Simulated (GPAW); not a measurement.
**CaF2 (Fluorite): converging an optical spectrum**

Aim: the local-field cutoff that the static response and the spectrum of CaF2 (Fluorite) need.

Main program and level: GPAW 26.7.0; DFT, PBE, plane-wave PAW (GPAW data sets), scalar-relativistic, RPA, optical limit.

## Step 1: Set-up

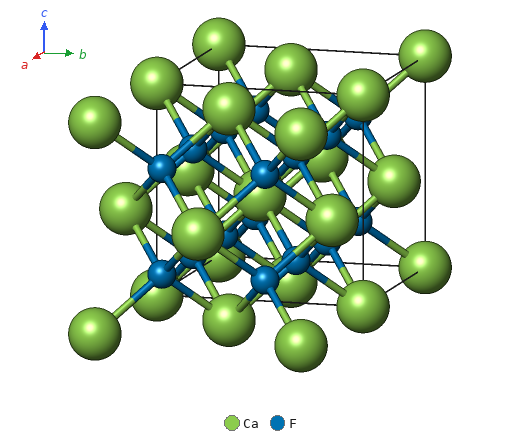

The starting structure, seen slightly off an axis (calcium green, fluorine blue). 2×1×1 cells are drawn. This picture shows the conventional cell, with its axes. Some periodic images of atoms are drawn too.

## Step 2: Ground state

First the ground state: is it a metal or has it a gap?

gs.py reads:

```python
from ase import Atoms
from ase.dft.bandgap import bandgap
from gpaw import GPAW, PW, FermiDirac

atoms = Atoms(['Ca', 'F', 'F'],
              cell=[[0.000000000000, 2.731000000000, 2.731000000000],
                    [2.731000000000, 0.000000000000, 2.731000000000],
                    [2.731000000000, 2.731000000000, 0.000000000000]],
              scaled_positions=[[0.000000000000, 0.000000000000, 0.000000000000],
                                [0.750000000000, 0.750000000000, 0.750000000000],
                                [0.250000000000, 0.250000000000, 0.250000000000]],
              pbc=[True, True, True])
atoms.calc = GPAW(mode=PW(550), xc='PBE', kpts={'size': (8, 8, 8), 'gamma': True},
                  occupations=FermiDirac(0.05), maxiter=150, txt='gs.txt')
print('energy (eV)', atoms.get_potential_energy())
print('Fermi level (eV)', atoms.calc.get_fermi_level())
print('valence electrons', atoms.calc.get_number_of_electrons())
print('gap (eV)', bandgap(atoms.calc, output=None)[0])
print('direct gap (eV)', bandgap(atoms.calc, direct=True, output=None)[0])
atoms.calc.write('gs.gpw')
```

Run with:

```
> OMP_NUM_THREADS=1 python gs.py
```

Numbers of over 12 decimals in the logs are rounded to 6 here.

What it wrote:

```text
__  _  _
 | _ |_)|_||  |
 |__||  | ||/\| - 26.7.0

Versions:
  Python: 3.12.14
  ASE:    3.29.0
  Numpy:  2.5.5
  Scipy:  1.18.1
  Libxc:  7.0.0

Input parameters:
  mode=PW(ecut=550.0),
  kpts=MonkhorstPack(size=(8, 8, 8), gamma=True),
  maxiter=150,
  occupations=Occupations(name='fermi-dirac', width=0.05, fixmagmom=False),
  xc=XC(name='PBE')

Diagonalizing LCAO Hamiltonian
Converting LCAO to pw mode

[...]
|         11 |         0.708 |     2.000 |
|         12 |         8.247 |     0.000 |

Gap: 7.278 eV
Transition (v -> c):
  (s=0, k=24, n=11, [0.50, 0.50, 0.00]) -> (s=0, k=0, n=12, [0.00, 0.00, 0.00])
Direct/indirect transitions are different
Direct gap: 7.538 eV
Transition at: (s=0, k=0, n=11, [0.00, 0.00, 0.00])

--- standard output ---
energy (eV) -17.246628
Fermi level (eV) 3.257821
valence electrons 24.0
gap (eV) 7.277998
direct gap (eV) 7.538480
[key lines of the parts left out:]
Converged in 9 steps
Free energy:     -17.246628
dipole moment: (-18.015351, -18.015351, -18.015351)  # |e|*Ang
```

Run time: 12 s. Hardware: 1 thread of Arm Neoverse V1, shared host; peak memory 0.14 GiB.

There is a gap, 7.28 eV on this mesh (points off the mesh can give less), so no carriers' term is needed.

## Step 3: Bands for the response

The response needs many more empty bands than the density does.

nscf.py reads:

```python
from ase.dft.bandgap import bandgap
from gpaw import GPAW, FermiDirac

calc = GPAW('gs.gpw').fixed_density(kpts={'size': (10, 10, 10), 'gamma': True}, nbands=43, convergence={'bands': 37},
                                    occupations=FermiDirac(0.001), txt='nscf.txt')
print('gap (eV)', bandgap(calc, output=None)[0])
print('direct gap (eV)', bandgap(calc, direct=True, output=None)[0])
print('top band over the Fermi level (eV)', min(calc.get_eigenvalues(kpt=k)[36] for k in range(len(calc.get_ibz_k_points()))) - calc.get_fermi_level())
calc.write('full.gpw', mode='all')
```

Run with:

```
> OMP_NUM_THREADS=1 python nscf.py
```

What it wrote:

```text
Diagonalizing LCAO Hamiltonian
Converting LCAO to pw mode
convergence criteria:
- Maximum integral of absolute [eigenst]ate change: 4e-08 eV^2 / valence electron
maximum number of iterations: 150

SCF iterations
|iter     |      energy | eigst |  dens |
|iter:   1||             | +3.56 |       |
|iter:   2||             | +2.06 |       |
|iter:   3||             | +1.10 |       |
[...]
|iter:  10||             | -5.79 |       |
|iter:  11||             | -6.77 |       |
|iter:  12||             | -7.50c|       |
SCF steps: 12
  __  _  _
 | _ |_)|_||  |
 |__||  | ||/\| - 26.7.0

Versions:
  Python: 3.12.14
  ASE:    3.29.0
  Numpy:  2.5.5
  Scipy:  1.18.1
  Libxc:  7.0.0

Input parameters:
  mode=PW(ecut=550.0),
  convergence={'bands': 37},
  gpts=array([21, 21, 21]),
  kpts=MonkhorstPack(size=(10, 10, 10), gamma=True),
  maxiter=150,
  nbands=43,
  occupations=Occupations(name='fermi-dirac', width=0.001, fixmagmom=False),
  parallel={},
  xc=XC(name='PBE')

--- standard output ---
gap (eV) 7.277998
direct gap (eV) 7.538480
top band over the Fermi level (eV) 34.360297
```

Run time: 66 s. Hardware: 1 thread; peak memory 0.19 GiB.

## Step 4: Dielectric function, RPA

Transitions between filled and empty bands, summed over the zone, give the optical response, so mesh, band count and broadening shape it.

The induced potential is part of this response.

df.py reads:

```python
from gpaw.response.df import DielectricFunction

df = DielectricFunction('full.gpw', frequencies={'type': 'nonlinear', 'domega0': 0.03, 'omega2': 8},
                        ecut=70,
                        eta=0.12,
                        nbands=37,
                        txt='df.txt')
for direction in ['x']:
    df.get_dielectric_function(xc='RPA', direction=direction, filename=f'df_{direction}.csv')
```

Run with:

```
> OMP_NUM_THREADS=1 python df.py
```

What it wrote:

```text
Using integrator: PointIntegrator
NonLinearFrequencyDescriptor(from 0.000 to 77.231 eV, 516 points)
Nonperiodic BCs:  [False False False]
Using integrator: PointIntegrator
NonLinearFrequencyDescriptor(from 0.000 to 77.231 eV, 516 points)
Nonperiodic BCs:  [False False False]

Calculating chi0 body with:
    Ground state adapter containing:
    Number of spins: 1
    Number of kpoints: 1000
    Number of irreducible kpoints: 47
    Number of completely occupied states: 12
    Number of partially occupied states: 12

    Linear response parametrization:
    q_c: [0.0, 0.0, 0.0]
[...]
Calculating chi0 optical extensions with:
    Ground state adapter containing:
    Number of spins: 1
    Number of kpoints: 1000
    Number of irreducible kpoints: 47
    Number of completely occupied states: 12
    Number of partially occupied states: 12

    Linear response parametrization:
    Number of frequency points: 516
    Planewave cutoff: 70.0
    Number of bands: 37
    Number of planewaves: 59
    Broadening (eta): 0.12
Integrating chi0 head and wings.

Symmetries of q_c:
    Direct symmetries (Uq -> q): 48
    Indirect symmetries (TUq -> q): 0
In total 48 allowed symmetries.

47 groups of equivalent kpoints. 95.3% reduction.

Integral kind: spectral function wings
```

It took 12 s on 1 thread; peak memory 0.28 GiB.

Values under the direct gap are tails of Lorentzian lines. Table of Im ε, E ∥ x by photon energy; read off at these points:

```
photon energy (eV)  Im ε, E ∥ x
               0.0            0
               1.0      0.00171
               2.0      0.00362
               3.0      0.00596
               4.0      0.00917
               5.0       0.0141
               6.0       0.0233
               7.0       0.0482
               8.0        0.349
               9.0        0.742
              10.0         3.69
              10.7         4.18
              11.0         3.25
              12.0         2.06
              13.0        0.718
```

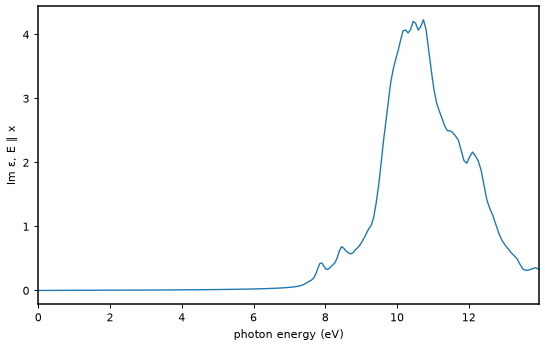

Im ε, E ∥ x, plotted against photon energy.

The Im ε, E ∥ x has its highest peak at 10.7 eV. 

## Step 5: Local-field cutoff

This series holds local fields. The dielectric matrix grows with this cutoff, and its cost grows faster.

Edit df.py of step 4 so:

```diff
@@ -3,3 +3,3 @@
 df = DielectricFunction('full.gpw', frequencies={'type': 'nonlinear', 'domega0': 0.03, 'omega2': 8},
-                        ecut=70,
+                        ecut=20,
                         eta=0.12,
```

The other runs of the series differ from it in this setting alone.

```
local-field cutoff  electronic dielectric constant ε∞, mean over x, y and z (by symmetry where fewer were run)  against the last (%)  main peak (eV)  curve against the last (%)     time  memory (GiB)
             20 eV                                                                                       2.248                 +5.26           10.45                        12.1     78 s           0.2
             35 eV                                                                                       2.234                 +4.63           10.72                         8.9     79 s           0.2
             50 eV                                                                                       2.185                 +2.32           10.72                         8.3     78 s          0.21
             70 eV                                                                                        2.16                 +1.12           10.73                         6.0     78 s          0.28
             90 eV                                                                                        2.16                 +1.12           10.73                         6.0     80 s           0.3
            110 eV                                                                                       2.144                 +0.38           10.73                         2.9     85 s           0.5
            140 eV                                                                                       2.142                 +0.28           10.73                         1.7     92 s          0.86
            180 eV                                                                                        2.14                 +0.23           10.73                         1.2  1.8 min           1.4
            230 eV                                                                                       2.136                 +0.00           10.73                         0.0  2.3 min           2.8
```

The curve's departure is the area between Im ε of a run and of the last, over the area under the last, as far as both reach. Times are for 1 thread of Arm Neoverse V1, shared host, the bands' step included.

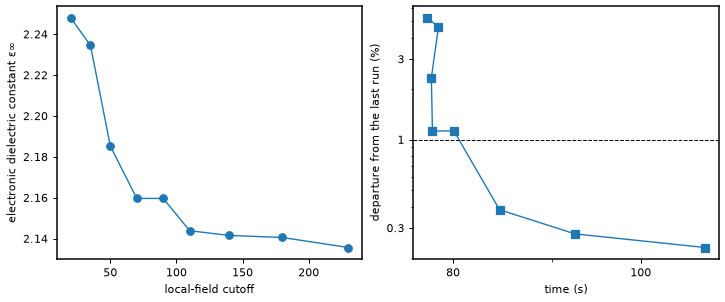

The result against the local-field cutoff, and its departure from the last run against time; the dashed line marks 1 %.

The runs together. Table of Im ε by photon energy; read off at these points:

```
photon energy (eV)    20 eV    90 eV   230 eV
               0.0        0        0        0
               1.0  0.00185  0.00171  0.00164
               2.0  0.00390  0.00362  0.00346
               3.0  0.00643  0.00596  0.00568
               4.0  0.00988  0.00917  0.00872
               5.0   0.0152   0.0141   0.0134
               6.0   0.0250   0.0232   0.0218
               7.0   0.0516   0.0481   0.0441
               8.0    0.362    0.346    0.304
               9.0    0.796    0.735    0.628
              10.0     4.13     3.69     3.38
              10.4     4.49     4.17     4.05
              10.7     4.40     4.23     4.21
              11.0     3.29     3.28     3.23
              12.0     2.13     2.04     2.10
              13.0    0.699    0.718    0.780
```

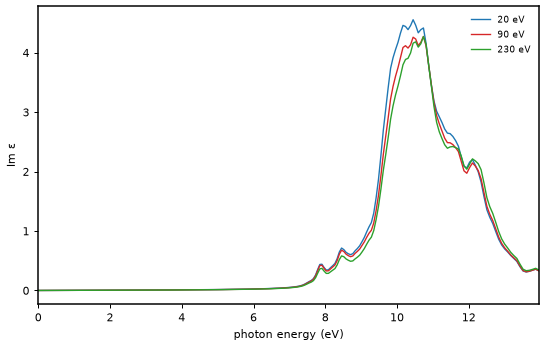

Im ε, plotted against photon energy.

From 110 eV on, the result stays within 1 % of the last run, at 60 % of its time. The whole curve is within 5 % from 110 eV on.

## Step 6: What came out

```
local-field cutoff : 110 eV (2.144, 85 s)
```

What this shows: Settings that hold the static response within 1 %: local-field cutoff: 110 eV. The cheapest run is off by 5.3 %. For the whole curve within 5 %: local-field cutoff: 110 eV. The other settings weren't varied here. Convergence concerns the numerics only. Excitons and phonon-assisted transitions are missing; PBE gaps are as a rule too small, which pulls the onset down and ε∞ up. The sum runs over mesh points, so small or evenly spaced maxima can still be ripples of the mesh. In this version of GPAW the matrix elements of the optical limit are incomplete, which can lower ε − 1 by up to a tenth where first-row anions or d states rule, and shift it by more in d metals.

[Machine, clock and banner lines and Python warnings are left out of the logs.]

[Logs are printed without paths, hosts, clocks, repeated set-up lines and the standing remarks that a program may print on its own settings, such as how far it seeks lower states.]

[Hosts, paths, dates, database ids (printed as entryN), source tags and the programs' standing remarks are cut or masked in the printed files.]
